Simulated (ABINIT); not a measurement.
# Tellurium (P3_121, 3 atoms a cell): G0W0 in ABINIT against the exchange cutoff, part 2 of 2

Wanted: the cheapest exchange cutoff that holds the gap of Tellurium (P3_121, 3 atoms a cell).

ABINIT 10.8.3; PBE and many-body steps on it, plane waves. Known limits of the many-body steps: not at the basis limit; model gap, bands may invert with spin-orbit coupling; exchange with frozen shells missing; screening runs away on this mesh; no spin-orbit coupling; coarse k mesh.

So far. Step 2 (Screening, 3×3×2 mesh, 100 bands, screening to 130.6 eV): Local fields lower ε∞ by 21 %. The value itself is an artefact of the mesh, where one narrow direct gap carries too much weight. Step 5 (13.6 Ha): The gap on the mesh goes from 0.17 eV to 0.48 eV, a correction of +0.31 eV.

The database entry behind the starting cell differs from later determinations by our own check (inner coordinate of an old entry), so it need not match the best structure at ambient conditions.

## Step 6: 23.8 Ha

Level of this step: G0W0 on PBE, plane waves, norm-conserving pseudopotentials (ABINIT).

run.abi

```
acell 3*1.0 Angstrom
rprim 
  4.454000000025 -0.000000000006 0.000000000000
  -2.227000000008 3.857277148481 0.000000000000
  0.000000000000 0.000000000000 5.924000000000
ntypat 1
znucl 52
natom 3
typat 1 1 1
xred 
  0.269000000000 0.000000000000 0.333333333333
  0.000000000000 0.269000000000 0.666666666667
  0.731000000000 0.731000000000 -0.000000000000
pp_dirpath "pseudos"
pseudos "Te.upf"
ecut 34
ngkpt 3 3 2
nshiftk 1
shiftk 0 0 0
kptopt 1
chksymbreak 0
istwfk *1
occopt 1
irdwfk 1
optdriver 4
nband 100
gwcalctyp 0
ecutsigx 23.8
symsigma 1
nkptgw 2
kptgw 
  0.3333333333 0.3333333333 0.5000000000
  0.0000000000 0.0000000000 0.0000000000
bdgw 
  23 27
  22 26
ecuteps 4.8
irdscr 1
ppmodel 1
indata_prefix "in"
outdata_prefix "out"
tmpdata_prefix "tmp"
```

Started as:

```console
OMP_NUM_THREADS=1 mpirun -n 4 abinit run.abi > log
```

Log:

```text
.Version 10.8.3 of ABINIT. v10.8.2 released Aug 2026.

 Symmetries : space group P3_1 2 1 (#152); Bravais hP (primitive hexag.)
[... echo of the input left out ...]
== DATASET  1 ==================================================================
-   mpi_nproc: 4, omp_nthreads: 1 (-1 if OMP is not activated)

--- !DatasetInfo
iteration_state: {dtset: 1, }
dimensions: {natom: 3, nkpt: 6, mband: 100, nsppol: 1, nspinor: 1, nspden: 1, mpw: 6557, }
cutoff_energies: {ecut:  34.0, pawecutdg:  -1.0, }
[...]
Band     E0 <VxcDFT>   SigX SigC(E0)      Z dSigC/dE  Sig(E)    E-E0       E
[...]
25   5.696 -12.128  -9.579  -2.805   0.782  -0.279 -12.328  -0.200   5.496
       26   5.696 -12.128  -9.579  -2.805   0.782  -0.279 -12.328  -0.200   5.496

== END DATASET(S) ==============================================================
================================================================================

 -outvars: echo values of variables after computation  --------
           etotal      0.0000000000E+00
            nband         100
             nkpt           6
          spgroup         152
 [... the other variables as echoed above ...]

 Calculation completed.
```

Elapsed: 12 s, on 4 MPI ranks of Arm Neoverse V1, shared host; peak memory 0.84 GiB.

This step gave:

```
G0W0 gap on the points computed              : 0.4780 eV
starting gap on the mesh                     : 0.1739 eV
k of the valence top                         : 0.3333, 0.3333, 0.5
k of the conduction bottom                   : 0.3333, 0.3333, 0.5
least direct G0W0 gap on the computed points : 0.4780 eV
```

Against the run before, the gap moves by −0.001 eV.

## Step 7: 34 Ha

run.abi: that of step 6 with these lines changed.

```diff
@@ -27,3 +27,3 @@
 gwcalctyp 0
-ecutsigx 23.8
+ecutsigx 34
 symsigma 1
```

Log:

```text
.Version 10.8.3 of ABINIT. v10.8.2 released Aug 2026.

 Symmetries : space group P3_1 2 1 (#152); Bravais hP (primitive hexag.)
[... echo of the input left out ...]
== DATASET  1 ==================================================================
-   mpi_nproc: 4, omp_nthreads: 1 (-1 if OMP is not activated)

--- !DatasetInfo
iteration_state: {dtset: 1, }
dimensions: {natom: 3, nkpt: 6, mband: 100, nsppol: 1, nspinor: 1, nspden: 1, mpw: 6557, }
cutoff_energies: {ecut:  34.0, pawecutdg:  -1.0, }
[...]
Band     E0 <VxcDFT>   SigX SigC(E0)      Z dSigC/dE  Sig(E)    E-E0       E
[...]
25   5.696 -12.128  -9.580  -2.805   0.782  -0.279 -12.329  -0.202   5.495
       26   5.696 -12.128  -9.580  -2.805   0.782  -0.279 -12.329  -0.202   5.495

== END DATASET(S) ==============================================================
================================================================================

 -outvars: echo values of variables after computation  --------
           etotal      0.0000000000E+00
            nband         100
             nkpt           6
          spgroup         152
 [... the other variables as echoed above ...]

 Calculation completed.
```

It took 12 s on 4 MPI ranks; peak memory 0.85 GiB; 48 s of CPU time.

This step gave:

* G0W0 gap on the points computed: 0.4780 eV
* starting gap on the mesh: 0.1739 eV
* k of the valence top: 0.3333, 0.3333, 0.5
* k of the conduction bottom: 0.3333, 0.3333, 0.5
* least direct G0W0 gap on the computed points: 0.4780 eV

Against the run before, the gap moves by +0.000 eV.

## Step 8: Side by side

Times are wall times on 4 MPI ranks of Arm Neoverse V1, shared host, good to a factor of about two. A run's time includes the screening step that it read.

| run | mesh | bands | screening cutoff (eV) | DFT gap (eV) | gap on the mesh (eV) | direct (eV) | ε∞ used | time |
| --- | --- | --- | --- | --- | --- | --- | --- | --- |
| 3.4 Ha | 3×3×2 | 100 | 130.6 | 0.174 | 0.518 | 0.518 | 1648.45 | 37 s |
| 6.8 Ha | 3×3×2 | 100 | 130.6 | 0.174 | 0.483 | 0.483 | 1648.45 | 42 s |
| 13.6 Ha | 3×3×2 | 100 | 130.6 | 0.174 | 0.479 | 0.479 | 1648.45 | 43 s |
| 23.8 Ha | 3×3×2 | 100 | 130.6 | 0.174 | 0.478 | 0.478 | 1648.45 | 43 s |
| 34 Ha | 3×3×2 | 100 | 130.6 | 0.174 | 0.478 | 0.478 | 1648.45 | 43 s |

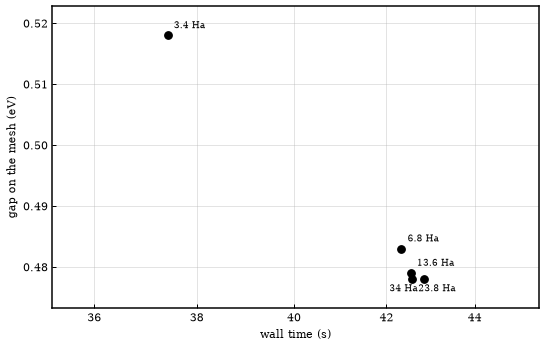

Result against wall time.

## Step 9: What came out

* 3.4 Ha: 0.518 eV
* 6.8 Ha: 0.483 eV
* 13.6 Ha: 0.479 eV
* 23.8 Ha: 0.478 eV
* 34 Ha: 0.478 eV
* known limits: not at the basis limit; model gap, bands may invert with spin-orbit coupling; exchange with frozen shells missing; screening runs away on this mesh; no spin-orbit coupling; coarse k mesh

In words: The setting moved: exchange cutoff. From 3.4 Ha to 34 Ha the gap moves by −0.04 eV. It holds to 0.03 eV from 6.8 Ha on. Bands and screening cutoff are coupled, so a series along one setting does not show full convergence. Below the screening cutoff the correlation part is cut too. Bands and cutoff are finite, so the gap is not at the basis limit. The miss can reach some tenths of an eV and take either sign; the mesh is an error of its own. In the G0W0 runs levels were corrected at 2 k points alone, so a gap called «on the mesh» is the least over those, and an edge elsewhere would be missed. The 3×3×2 mesh is coarse for this cell, which bears on the long-range parts of exchange and screening. With atoms this heavy and so narrow a gap, spin-orbit coupling can invert the bands. These scalar-relativistic gaps are then model values, not to be set against experiment, and a spin-orbit change taken from DFT can't simply be added. The norm-conserving file of at least one element keeps a d shell over frozen s and p shells of the same row. Exchange with those shells is missing from the self-energy, an error of 0.3 to 0.9 eV in cases checked, whose sign depends on which edge lies on those atoms. For the PBE start: On this mesh the RPA ε∞ passes 90, more than nearly any semiconductor shows; a coarse mesh does this where one point with a narrow direct gap carries much weight. The screening is then too strong, and the G0W0 gap should not be taken as the material's.

[Paths, hosts, dates, memory and timing lines, banners, echoed tables and standing remarks are left out of the program output.]

[Logs are printed without paths, hosts, clocks, repeated set-up lines and the standing remarks that a program may print on its own settings, such as how far it seeks lower states.]

[Runs of the session that timed out or met a known fault of the program may be left out.]

[Hosts, paths, dates, database ids (printed as entryN), source tags and the programs' standing remarks are cut or masked in the printed files.]

[G0W0 gaps are taken among the corrected bands and points alone; a level outside them can change the order at an edge.]

[Where the unnamed code stands beside ABINIT at settings called matched, ABINIT's density can come from a denser mesh and the files from another edition; pairs whose starting gaps differed by over 0.03 eV were left out, so agreement reads better than it is.]
